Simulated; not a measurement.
# Run report: EuAl4RhSi2, single-point calculation (part 1 of 2)

- system: EuAl4RhSi2 (P4/mmm, 8 atoms in the cell)
- method: DFT PBEsol, scalar-relativistic, plane waves, PAW, spin-polarised

The structure derives from an entry of the Crystallography Open Database. Figures and captions count atoms from 1; the log counts them from 0 in places.

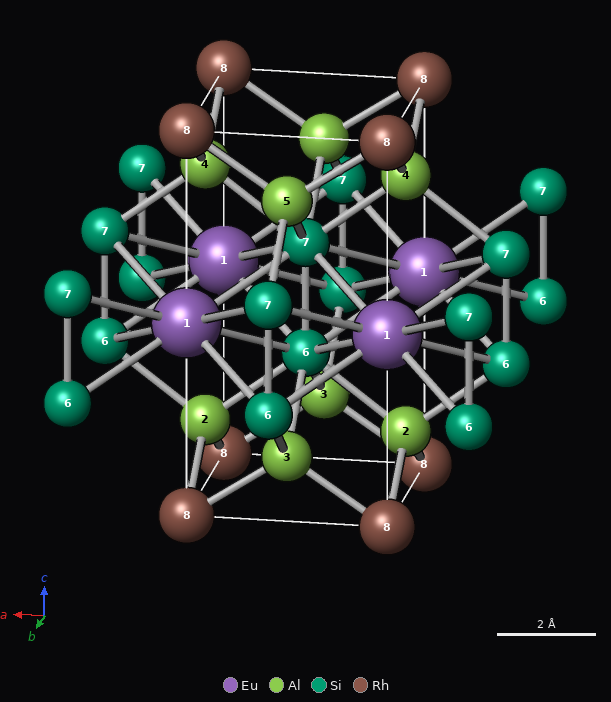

Figure 1. The structure (ball-and-stick view of the cell of the calculation, seen at an oblique angle; bonded neighbours outside the cell are drawn too; atoms are numbered from 1 in the order of the input). An atom can appear more than once, as a periodic image.

The input
```yaml
crystal:
  lattice:
    - [4.18987413, 0.0, 0.0]
    - [0.0, 4.18987413, 0.0]
    - [0.0, 0.0, 8.31653894]
  atoms:
    - { symbol: Eu, position: [0.0, 0.0, 0.5], spin: 7.0 }
    - { symbol: Al, position: [0.0, 0.5, 0.168] }
    - { symbol: Al, position: [0.5, 0.0, 0.168] }
    - { symbol: Al, position: [0.0, 0.5, 0.832] }
    - { symbol: Al, position: [0.5, 0.0, 0.832] }
    - { symbol: Si, position: [0.5, 0.5, 0.3574] }
    - { symbol: Si, position: [0.5, 0.5, 0.6426] }
    - { symbol: Rh, position: [0.0, 0.0, 0.0] }
basis:
  ecutwfc: 420
kpoints:
  mp_grid: { grid: [4, 4, 2] }
hamiltonian:
  xc: pbesol
scf:
  occupations: { method: gaussian, width: 0.1 }
  lower_state_search: "off"
output:
  forces: true
  stress: true
  eigenvalues: true
  populations: true
  hubbard: { sites: [{ species: Eu, l: f }] }
magnetization:
  spin_polarized: true
```

Machine: 8 threads of Intel Xeon @ 2.50GHz (Skylake/Cascade Lake), 32 GiB of memory available, shared host.

Launch command:
```bash
dft run input.yaml --threads 8 --pin off --max-ram 14336MiB --backend cpu --events-out ev --progress --plain --runs-dir out
```

The program's output
```
Eu: projections on atomic orbitals take those of the free atom [Kr 4d10] 4f7 5s2 5p6 5d0 6s2, of charge +0.00 (hamiltonian.pseudopotentials.projection_atoms); the dataset's partial waves leave at most 1.0e-3 of an orbital's norm unspanned inside its sphere
Engine: dft, x86_64-unknown-linux-gnu
Pseudopotentials: kind: paw
Pseudopotential: Eu, paw, valence charge 17, recommended cutoff 420 eV (normal), Eu.paw
Pseudopotential: Al, paw, valence charge 3, recommended cutoff 420 eV (normal), Al.paw
Pseudopotential: Si, paw, valence charge 4, recommended cutoff 420 eV (normal), Si.paw
Pseudopotential: Rh, paw, valence charge 17, recommended cutoff 420 eV (normal), Rh.paw
Functional definition: PBEsol
  exchange = pbesol_x
  correlation = pbesol_c
Crystal: 8 atoms, lattice volume = 145.997 Å³
Basis set: ecut = 420 eV, 2791 PW (Γ), exchange–correlation on 60×60×120 points (8 copies of the dense FFT grid, shifted against one another)
Bands: 39, of which v1, the nominal top of the filled ones, is band 27 counted from 1 (26 counted from 0)
Symmetry: 16 space group operations
Space group: P4/mmm (ITA 123), of the structure as read, at distance tolerance 5.3e-5 Å
Magnetic group: BNS 123.339 (UNI 999), of the structure as read, at distance tolerance 5.3e-5 Å
k-points: 12 of 32
Non-local potential: Eu, projectors of the file, l = 0: 3, l = 1: 2, l = 2: 2, l = 3: 3
Non-local potential: Al, projectors of the file, l = 0: 2, l = 1: 2, l = 2: 1
Non-local potential: Si, projectors of the file, l = 0: 2, l = 1: 2, l = 2: 2
Non-local potential: Rh, projectors of the file, l = 0: 3, l = 1: 2, l = 2: 2, l = 3: 1
PAW form: soft (Blöchl's): semilocal exchange-correlation on the pseudo side does not see the compensation charge
PAW frozen core: Eu, regenerated for the run's functional, and the local potential with it (the file was generated under x = pbe(κ = 0.804, μ = 0.2195149727645171), c = pbe(β = 0.06672455060314922))
PAW frozen core: Al, regenerated for the run's functional, and the local potential with it (the file was generated under x = pbe(κ = 0.804, μ = 0.2195149727645171), c = pbe(β = 0.06672455060314922))
PAW frozen core: Si, regenerated for the run's functional, and the local potential with it (the file was generated under x = pbe(κ = 0.804, μ = 0.2195149727645171), c = pbe(β = 0.06672455060314922))
PAW frozen core: Rh, regenerated for the run's functional, and the local potential with it (the file was generated under x = pbe(κ = 0.804, μ = 0.2195149727645171), c = pbe(β = 0.06672455060314922))
PAW one-centre angular grid: Eu, 590 points (default); XC on 64 Gauss nodes
PAW one-centre angular grid: Al, 110 points (default); XC on 64 Gauss nodes
PAW one-centre angular grid: Si, 110 points (default); XC on 64 Gauss nodes
PAW one-centre angular grid: Rh, 590 points (default); XC on 64 Gauss nodes
Initial density: superposition of atomic densities (chi_scale 0.1, normalization cell, long waves kept (reshape's long-wave potential 0.42 eV rms))
Starting moments: Σ|m| = 7 μB on 1 of 8 sites
Initial wavefunctions: pseudopotential atomic-orbital guess
Functional: x = pbesol(κ = 0.804, μ = 0.12345679012345678), c = pbesol(β = 0.046)
```

Cost: the PBEsol single point behind this (8 atoms in its input) took 4.8 s on 8 threads of Intel Xeon Platinum 8259CL (Skylake/Cascade Lake). The machine was shared with other jobs. The program was a development build.
